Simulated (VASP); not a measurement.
# Interstitial C in a supercell of ZrN, part 3 of 6

How easily does interstitial C form in ZrN? The host is relaxed first, then a supercell is run with and without the defect. The start is a cell from a database of measured crystal structures.

VASP 6.6.1, plane waves and PAW; the level of theory is named at each step.

So far. Step 2 (The host at zero pressure): The run ended after 3 ionic steps, 0.000 eV below its first step, once forces and stress met EDIFFG = -0.02. Step 3 (The supercell without the defect): The host is treated as a metal, as its relaxation found a gap under 0.3 eV or none, and only the neutral defect is run.

The database entry behind the starting cell differs from later determinations by our own check (an axis about 0.5 % long against later determinations), so it need not match the best structure at ambient conditions.

## Step 4: Reference C

This step: PBE; plane waves and PAW (C) (VASP 6.6.1).

System of this step: C. Symmetry: Fd-3m, No. 227, cubic system. Conventional cell: a = 3.570 Å, b = 3.570 Å, c = 3.570 Å, α = 90.00°, β = 90.00°, γ = 90.00°. Nearest to C lie 4 C at 1.55 Å.

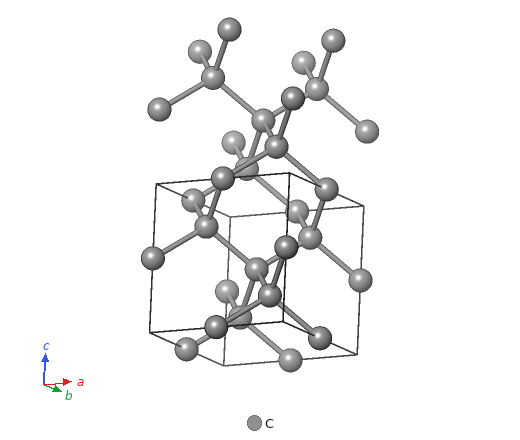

The cell of this step (carbon grey). 1×1×2 conventional cells are drawn. Some periodic images of atoms are drawn too.

The reference for C is its crystal, relaxed at the cutoff of the large cell.

INCAR reads:

```
SYSTEM = C
PREC = Normal
ENCUT = 400
EDIFF = 1E-05
NELM = 120
ISMEAR = 0
SIGMA = 0.1
LREAL = Auto
ALGO = Fast
GGA = PE
NBANDS = 10
LORBIT = 11
LWAVE = .FALSE.
LCHARG = .FALSE.
KPAR = 4
IBRION = 2
NSW = 25
ISIF = 3
EDIFFG = -0.02
POTIM = 0.4
```

POSCAR reads:

```
C
1.0
    0.0000000000      1.7850000000      1.7850000000
    1.7850000000      0.0000000000      1.7850000000
    1.7850000000      1.7850000000      0.0000000000
C
2
Direct
    0.0000000000      0.0000000000      0.0000000000
    0.2500000000      0.2500000000      0.2500000000
```

KPOINTS reads:

```
Automatic mesh
0
Gamma
13 13 13
0 0 0
```

PAW data sets: C (PBE family, release 64).

The run is started by

```console
$ mpirun -np 4 vasp_std
```

The program printed:

```text
[banner, memory and clock lines left out]
running    4 mpi-ranks, on    1 nodes
 distrk:  each k-point on    1 cores,    4 groups
 distr:  one band on    1 cores,    1 groups

 POSCAR found type information on POSCAR C
 POSCAR found :  1 types and       2 ions
|                                                                             |
|               ----> ADVICE to this user running VASP <----                  |
|                                                                             |
|     You have a (more or less) 'small supercell' and for smaller cells       |
|     it is recommended to use the reciprocal-space projection scheme!        |
|     The real-space optimization is not efficient for small cells and it     |
|     is also less accurate ...                                               |
|     Therefore, set LREAL=.FALSE. in the INCAR file.                         |
|                                                                             |

 LDA part: xc-table for (Slater+PW92), standard interpolation
 POSCAR, INCAR and KPOINTS ok, starting setup
 FFT: planning ... GRIDC
 FFT: planning ... GRID_SOFT
 FFT: planning ... GRID
 WAVECAR not read
 entering main loop
       N       E                     dE             d eps       ncg     rms          rms(c)
DAV:   1    -0.330144762753E+01   -0.33014E+01   -0.41886E+03  1754   0.636E+02
DAV:   2    -0.185452966757E+02   -0.15244E+02   -0.14552E+02  2302   0.107E+02
DAV:   3    -0.188203501685E+02   -0.27505E+00   -0.27462E+00  1984   0.114E+01
DAV:   4    -0.188208212333E+02   -0.47106E-03   -0.47105E-03  1814   0.551E-01
DAV:   5    -0.188208216914E+02   -0.45808E-06   -0.45808E-06  1908   0.167E-02    0.558E+00
RMM:   6    -0.183531571661E+02    0.46766E+00   -0.18379E-01  1680   0.319E+00    0.333E+00
RMM:   7    -0.181945668189E+02    0.15859E+00   -0.27381E-01  1680   0.412E+00    0.741E-01
RMM:   8    -0.181966539673E+02   -0.20871E-02   -0.91563E-03  1680   0.989E-01    0.619E-02
RMM:   9    -0.181967210222E+02   -0.67055E-04   -0.56995E-04  1677   0.237E-01    0.256E-02
RMM:  10    -0.181967284058E+02   -0.73835E-05   -0.54819E-05  1645   0.633E-02
   1 F= -.18196728E+02 E0= -.18196728E+02  d E =-.181967E+02
 curvature:   0.00 expect dE= 0.000E+00 dE for cont linesearch  0.000E+00
 trial: gam= 0.00000 g(F)=  0.184E-43 g(S)=  0.283E-02 ort = 0.000E+00 (trialstep = 0.100E+01)
 search vector abs. value=  0.283E-02
 bond charge predicted
       N       E                     dE             d eps       ncg     rms          rms(c)
DAV:   1    -0.181976196367E+02   -0.89861E-03   -0.44062E-02  1876   0.180E+00    0.192E-01
RMM:   2    -0.181971374743E+02    0.48216E-03   -0.41967E-04  1680   0.182E-01    0.108E-01
RMM:   3    -0.181969332047E+02    0.20427E-03   -0.23679E-04  1680   0.120E-01    0.100E-02
RMM:   4    -0.181969340214E+02   -0.81668E-06   -0.98497E-06  1241   0.332E-02
   2 F= -.18196934E+02 E0= -.18196934E+02  d E =-.205616E-03
 trial-energy change:   -0.000206  1 .order   -0.000089   -0.002829    0.002652
 step:   0.5479(harm=  0.5162)  dis= 0.00000  next Energy=   -18.197523 (dE=-0.794E-03)
 bond charge predicted
       N       E                     dE             d eps       ncg     rms          rms(c)
DAV:   1    -0.181976800031E+02   -0.74680E-03   -0.87760E-03  1824   0.801E-01    0.858E-02
RMM:   2    -0.181975840805E+02    0.95923E-04   -0.81961E-05  1678   0.796E-02    0.481E-02
RMM:   3    -0.181975419321E+02    0.42148E-04   -0.47319E-05  1657   0.537E-02    0.421E-03
RMM:   4    -0.181975418305E+02    0.10164E-06   -0.19685E-06   974   0.148E-02
   3 F= -.18197542E+02 E0= -.18197542E+02  d E =-.813425E-03
 curvature:  -0.26 expect dE=-0.646E-06 dE for cont linesearch -0.646E-06
 trial: gam= 0.00000 g(F)=  0.622E-44 g(S)=  0.251E-05 ort =-0.843E-04 (trialstep = 0.910E+00)
 search vector abs. value=  0.251E-05
 reached required accuracy - stopping structural energy minimisation
```

Wall time 2.8 s (4 MPI ranks of Intel Xeon Platinum 8488C (Sapphire Rapids), shared host); peak memory 0.4 GiB; 8.8 s of CPU time.

From OUTCAR (step 4):

```text
  LATTYP: Found a face centered cubic cell.
 ALAT       =     3.5700000000

 Subroutine GETGRP returns: Found 48 space group operations
 (whereof 24 operations were pure point group operations)

The static configuration has the point symmetry T_d .
 The point group associated with its full space group is O_h .

 Found     84 irreducible k-points:

   k-points           NKPTS =     84   k-points in BZ     NKDIM =     84   number of bands    NBANDS=     10

   dimension x,y,z NGX =    12 NGY =   12 NGZ =   12
   dimension x,y,z NGXF=    24 NGYF=   24 NGZF=   24

   ENCUT  =  400.0 eV  29.40 Ry    5.42 a.u.   4.12  4.12  4.12*2*pi/ulx,y,z

   NELECT =       8.0000    total number of electrons

 E-fermi :  10.2055

 k-point     1 :       0.0000    0.0000    0.0000
  band No.  band energies     occupation
      1     -11.7462      2.00000
      2       9.8119      2.00000
      3       9.8130      2.00000
      4       9.8130      2.00000
      5      15.4107      0.00000
      6      15.4126      0.00000
      7      15.4126      0.00000
      8      23.2151      0.00000
      9      29.1440      0.00000
    ...

 k-point     2 :       0.0769    0.0000    0.0000
  band No.  band energies     occupation
      1     -11.5818      2.00000
      2       8.7374      2.00000
      3       9.5292      2.00000
      4       9.5302      2.00000
      5      15.7797      0.00000
      6      15.7813      0.00000
      7      16.0374      0.00000
      8      23.3595      0.00000
      9      29.4238      0.00000
    ...

  Total        0.0065901      0.0065901      0.0065901     -0.0000000      0.0000000      0.0000000
  in kB        0.9347765      0.9347765      0.9347765     -0.0000000      0.0000000      0.0000000
  external PRESSURE =       0.9347765 kB  Pullay stress =       0.0000000 kB

  energy-cutoff  :      400.00
  volume of cell :       11.30
      direct lattice vectors                 reciprocal lattice vectors
     0.000000000  1.780828064  1.780828064    -0.280768262  0.280768262  0.280768262
     1.780828064  0.000000000  1.780828064     0.280768262 -0.280768262  0.280768262
     1.780828064  1.780828064  0.000000000     0.280768262  0.280768262 -0.280768262

 POSITION                                       TOTAL-FORCE (eV/Angst)
 -----------------------------------------------------------------------------------
      0.00000      0.00000      0.00000         0.000000      0.000000     -0.000000
      0.89041      0.89041      0.89041        -0.000000     -0.000000      0.000000
 -----------------------------------------------------------------------------------
    total drift:                               -0.000000     -0.000000      0.000000

  FREE ENERGIE OF THE ION-ELECTRON SYSTEM (eV)
  ---------------------------------------------------
  free  energy   TOTEN  =       -18.1975418305 eV

  energy  without entropy=      -18.1975418305  energy(sigma->0) =      -18.19754183

 total charge
# of ion       s       p       d       tot
------------------------------------------
    1        0.833   1.757   0.000   2.590
    2        0.833   1.757   0.000   2.590
--------------------------------------------------
tot          1.666   3.513   0.000   5.180

[... 1 part as in an earlier step ...]

[... 7 further parts left out ...]
```

CONTCAR:

```
C
   1.00000000000000
     0.0000000000000000    1.7808280641139553    1.7808280641139553
     1.7808280641139553    0.0000000000000000    1.7808280641139553
     1.7808280641139553    1.7808280641139553    0.0000000000000000
  C
     2
Direct
     0.0000000000000000    0.0000000000000000    0.0000000000000000
     0.2500000000000000    0.2500000000000000    0.2500000000000000
```

The gap is read on the k-mesh alone, so it is an upper bound where the band edges lie off the mesh.

Step by step:

```csv
step,energy less that of the first step (eV),largest force (eV/Å),pressure (GPa),volume (Å³)
1,0.0000,0.0000,-3.11,11.37
2,-0.0002,0.0000,2.96,11.23
3,-0.0008,0.0000,0.09,11.30
```

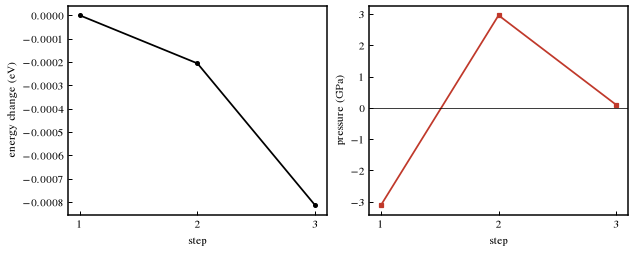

Energy and pressure along the relaxation.

```csv
"conventional cell, symmetrised",before,after,change
a (Å),3.570,3.562,-0.2 %
b (Å),3.570,3.562,-0.2 %
c (Å),3.570,3.562,-0.2 %
volume (Å³/atom),5.69,5.65,-0.7 %
```

Final coordinates:

```xyz
2
Lattice="0.0000 1.7808 1.7808 1.7808 0.0000 1.7808 1.7808 1.7808 0.0000" Properties=species:S:1:pos:R:3 pbc="T T T"
C     0.0000    0.0000    0.0000
C     0.8904    0.8904    0.8904
```

This step gave:

| Property | Result |
| --- | --- |
| electronic cycles | 18 |
| electrons | 8 |
| free energy (TOTEN) | -18.20 eV |
| Fermi energy | 10.21 eV |
| metallic | no |
| gap on the k-mesh | 4.131 eV |
| least direct gap on the k-mesh | 5.598 eV |

The run ended after 3 ionic steps, 0.001 eV below its first step, once forces and stress met EDIFFG = -0.02.

Energy at zero smearing: -18.19754 eV.

## Step 5: Relaxing the atoms

This step: PBE; plane waves and PAW (N) (VASP 6.6.1).

System of this step: N2. The cell holds 2 atoms: 2 N. Cell: a = 11.000 Å, b = 11.500 Å, c = 14.000 Å, α = 90.0°, β = 90.0°, γ = 90.0°. Vacuum lies along a, b and c.

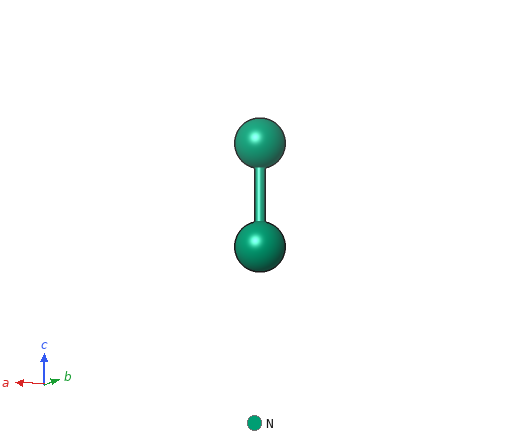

The cell of this step (nitrogen teal).

N is not exchanged here; its energy serves the host's formation enthalpy.

INCAR reads:

```
SYSTEM = N
PREC = Normal
ENCUT = 400
EDIFF = 1E-05
NELM = 120
ISMEAR = 0
SIGMA = 0.01
LREAL = Auto
ALGO = Fast
GGA = PE
NBANDS = 11
LORBIT = 11
LWAVE = .FALSE.
LCHARG = .FALSE.
NCORE = 4
IBRION = 2
NSW = 20
ISIF = 2
EDIFFG = -0.03
POTIM = 0.4
MAXMIX = 40
ISYM = 0
```

POSCAR reads:

```
N
1.0
   11.0000000000      0.0000000000      0.0000000000
    0.0000000000     11.5000000000      0.0000000000
    0.0000000000      0.0000000000     14.0000000000
N
2
Direct
    0.5000000000      0.5000000000      0.4607142900
    0.5000000000      0.5000000000      0.5392857100
```

KPOINTS reads:

```
Automatic mesh
0
Gamma
1 1 1
0 0 0
```

PAW data sets: N (PBE family, release 64).

The run is started by

```console
$ mpirun -np 4 vasp_gam
```

The program printed:

```text
[banner, memory and clock lines left out]
running    4 mpi-ranks, on    1 nodes
 distrk:  each k-point on    4 cores,    1 groups
 distr:  one band on    4 cores,    1 groups

 POSCAR found type information on POSCAR N
 POSCAR found :  1 types and       2 ions
 [... a notice as in an earlier step ...]

 LDA part: xc-table for (Slater+PW92), standard interpolation
 POSCAR, INCAR and KPOINTS ok, starting setup
 FFT: planning ... GRIDC
 FFT: planning ... GRID_SOFT
 FFT: planning ... GRID
 WAVECAR not read
 entering main loop
       N       E                     dE             d eps       ncg     rms          rms(c)
DAV:   1     0.100293102765E+03    0.10029E+03   -0.21288E+03    30   0.391E+02
DAV:   2     0.123954945241E+02   -0.87898E+02   -0.87653E+02    44   0.740E+01
DAV:   3    -0.154169259292E+02   -0.27812E+02   -0.27793E+02    28   0.765E+01
DAV:   4    -0.174750083207E+02   -0.20581E+01   -0.20563E+01    41   0.263E+01
DAV:   5    -0.174769649843E+02   -0.19567E-02   -0.19566E-02    28   0.782E-01    0.804E+00
RMM:   6    -0.167491798558E+02    0.72779E+00   -0.89213E-01    22   0.605E+00    0.456E+00
RMM:   7    -0.165902546132E+02    0.15893E+00   -0.11945E+00    22   0.673E+00    0.118E+00
RMM:   8    -0.165865716611E+02    0.36830E-02   -0.21398E-01    22   0.326E+00    0.501E-01
RMM:   9    -0.165788300114E+02    0.77416E-02   -0.25610E-02    22   0.119E+00    0.645E-02
RMM:  10    -0.165807932811E+02   -0.19633E-02   -0.91093E-03    22   0.578E-01    0.116E-01
RMM:  11    -0.165817179019E+02   -0.92462E-03   -0.15394E-03    22   0.290E-01    0.203E-02
RMM:  12    -0.165819984512E+02   -0.28055E-03   -0.16031E-04    22   0.834E-02    0.148E-02
RMM:  13    -0.165830021191E+02   -0.10037E-02   -0.16650E-04    21   0.629E-02    0.691E-03
RMM:  14    -0.165832642685E+02   -0.26215E-03   -0.11932E-04    21   0.390E-02    0.534E-03
RMM:  15    -0.165835804746E+02   -0.31621E-03   -0.81607E-05    21   0.451E-02    0.153E-02
RMM:  16    -0.165836113688E+02   -0.30894E-04   -0.25823E-05    19   0.290E-02    0.474E-03
RMM:  17    -0.165836604249E+02   -0.49056E-04   -0.18100E-05    18   0.246E-02    0.469E-03
RMM:  18    -0.165836719565E+02   -0.11532E-04   -0.15631E-06    17   0.811E-03    0.461E-03
RMM:  19    -0.165836773952E+02   -0.54387E-05   -0.14187E-06    17   0.743E-03
   1 F= -.16583677E+02 E0= -.16583677E+02  d E =-.165837E+02
 curvature:   0.00 expect dE= 0.000E+00 dE for cont linesearch  0.000E+00
 trial: gam= 0.00000 g(F)=  0.613E+00 g(S)=  0.000E+00 ort = 0.000E+00 (trialstep = 0.100E+01)
 search vector abs. value=  0.613E+00
 bond charge predicted
       N       E                     dE             d eps       ncg     rms          rms(c)
DAV:   1    -0.149852530515E+02    0.15984E+01   -0.12050E+02    22   0.876E+01    0.430E+00
RMM:   2    -0.147657857739E+02    0.21947E+00   -0.11671E+00    22   0.850E+00    0.187E+00
RMM:   3    -0.147846456554E+02   -0.18860E-01   -0.13041E-01    22   0.314E+00    0.199E+00
RMM:   4    -0.147359507726E+02    0.48695E-01   -0.33418E-01    22   0.364E+00    0.369E-01
RMM:   5    -0.147443861306E+02   -0.84354E-02   -0.42136E-02    22   0.147E+00    0.242E-01
RMM:   6    -0.147487238299E+02   -0.43377E-02   -0.40105E-02    22   0.112E+00    0.138E-01
RMM:   7    -0.147501542025E+02   -0.14304E-02   -0.36524E-03    22   0.432E-01    0.779E-02
RMM:   8    -0.147506555941E+02   -0.50139E-03   -0.12640E-03    23   0.171E-01    0.937E-02
RMM:   9    -0.147507689146E+02   -0.11332E-03   -0.24917E-04    22   0.988E-02    0.514E-02
RMM:  10    -0.147509340391E+02   -0.16512E-03   -0.65625E-04    22   0.143E-01    0.123E-02
RMM:  11    -0.147510021499E+02   -0.68111E-04   -0.38527E-05    21   0.477E-02    0.118E-02
RMM:  12    -0.147510106043E+02   -0.84544E-05   -0.50207E-06    17   0.144E-02
   2 F= -.14751011E+02 E0= -.14751011E+02  d E =0.183267E+01
[...]
3 F= -.16607412E+02 E0= -.16607412E+02  d E =-.237350E-01
[...]
4 F= -.16607681E+02 E0= -.16607681E+02  d E =-.240032E-01
[...]
5 F= -.16607674E+02 E0= -.16607674E+02  d E =-.239969E-01
[...]
6 F= -.16607676E+02 E0= -.16607676E+02  d E =-.146714E-05
 ZBRENT: can't locate minimum, use default step
 trial-energy change:   -0.000001  1 .order   -0.000001   -0.000001   -0.000001
 step:   3.2632(harm=155.8960)  dis= 0.00005  next Energy=   -16.607757 (dE=-0.826E-04)
 bond charge predicted
       N       E                     dE             d eps       ncg     rms          rms(c)
DAV:   1    -0.166076782654E+02   -0.26817E-05   -0.14810E-05    22   0.319E-02    0.165E-03
RMM:   2    -0.166076782470E+02    0.18435E-07   -0.90731E-08    11   0.308E-03
   7 F= -.16607678E+02 E0= -.16607678E+02  d E =-.390807E-05
 curvature:  -0.03 expect dE=-0.112E-05 dE for cont linesearch -0.111E-05
 trial: gam=-0.22547 g(F)=  0.381E-04 g(S)=  0.000E+00 ort = 0.696E-06 (trialstep = 0.443E-03)
 search vector abs. value=  0.377E-04
 reached required accuracy - stopping structural energy minimisation
```

The job ended after 32 s (4 MPI ranks; peak memory 0.9 GiB; 2.1 min of CPU time).

OUTCAR, selected parts (step 5):

```text
   k-points           NKPTS =      1   k-points in BZ     NKDIM =      1   number of bands    NBANDS=     11

   ENCUT  =  400.0 eV  29.40 Ry    5.42 a.u.  17.94 18.75 22.83*2*pi/ulx,y,z

   NELECT =      10.0000    total number of electrons

 E-fermi :  -9.9758

 k-point     1 :       0.0000    0.0000    0.0000
  band No.  band energies     occupation
      1     -28.0891      2.00000
      2     -13.5193      2.00000
      3     -11.4588      2.00000
      4     -11.4578      2.00000
      5     -10.0946      2.00000
      6      -2.1187      0.00000
      7      -2.1177      0.00000
      8      -0.1841      0.00000
      9       0.5841      0.00000
     10       0.5900      0.00000
    ...

  Total       -1.0477207     -1.0094085     -1.2054369      0.0000001     -0.0000017     -0.0000011
  in kB       -0.9478455     -0.9131855     -1.0905272      0.0000000     -0.0000015     -0.0000010
  external PRESSURE =      -0.9838527 kB  Pullay stress =       0.0000000 kB

 POSITION                                       TOTAL-FORCE (eV/Angst)
 -----------------------------------------------------------------------------------
      5.50000      5.75000      6.44136         0.000000     -0.000001     -0.022204
      5.50000      5.75000      7.55864        -0.000000      0.000001      0.022204
 -----------------------------------------------------------------------------------
    total drift:                                0.000001     -0.000002      0.000008

  FREE ENERGIE OF THE ION-ELECTRON SYSTEM (eV)
  ---------------------------------------------------
  free  energy   TOTEN  =       -16.6076782470 eV

  energy  without entropy=      -16.6076782470  energy(sigma->0) =      -16.60767825

[... 1 part as in an earlier step ...]

[... 7 further parts left out ...]
```

CONTCAR:

```
N
   1.00000000000000
    11.0000000000000000    0.0000000000000000    0.0000000000000000
     0.0000000000000000   11.5000000000000000    0.0000000000000000
     0.0000000000000000    0.0000000000000000   14.0000000000000000
  N
     2
Direct
     0.5000000009065387    0.4999999876066346    0.4600973390160665
     0.4999999990934612    0.5000000123933654    0.5399026609839336
```

The steps of the relaxation:

```csv
step,energy less that of the first step (eV),largest force (eV/Å)
1,0.0000,2.8169
2,1.8327,14.3224
3,-0.0237,0.2823
4,-0.0240,0.0309
5,-0.0240,0.0338
6,-0.0240,0.0336
7,-0.0240,0.0222
```

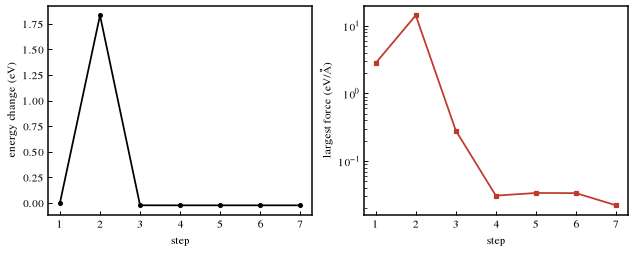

Energy and largest force along the relaxation.

The relaxed structure:

```cif
data_structure
_symmetry_space_group_name_H-M 'P 1'
_symmetry_Int_Tables_number 1
_cell_length_a 11.0000
_cell_length_b 11.5000
_cell_length_c 14.0000
_cell_angle_alpha 90.000
_cell_angle_beta 90.000
_cell_angle_gamma 90.000
_cell_volume 1771.00
loop_
_atom_site_label
_atom_site_type_symbol
_atom_site_fract_x
_atom_site_fract_y
_atom_site_fract_z
_atom_site_occupancy
N1 N 0.50000 0.50000 0.46010 1
N2 N 0.50000 0.50000 0.53990 1
```

Numbers from this step:

```
electronic cycles                                     : 52
electrons                                             : 10
free energy (TOTEN)                                   : -16.61 eV
gap between the highest filled and lowest empty level : 7.976 eV
```

The run ended after 7 ionic steps, 0.024 eV below its first step, once the forces on the free atoms met EDIFFG = -0.03.

Energy at zero smearing: -16.60768 eV.

(Part 3 of 6 ends here.)

[Lines on the potential files, build, host, timing and source positions are cut from VASP's logs without a mark.]

[Logs are printed without paths, hosts, clocks, repeated set-up lines and the standing remarks that a program may print on its own settings, such as how far it seeks lower states.]

[Hosts, paths, dates, database ids (printed as entryN), source tags and the programs' standing remarks are cut or masked in the printed files.]

[Runs that stopped without an error message from VASP are left out.]

[In band tables of VASP the shares of atoms and orbitals are scaled to a sum of 1 inside the atoms' spheres.]
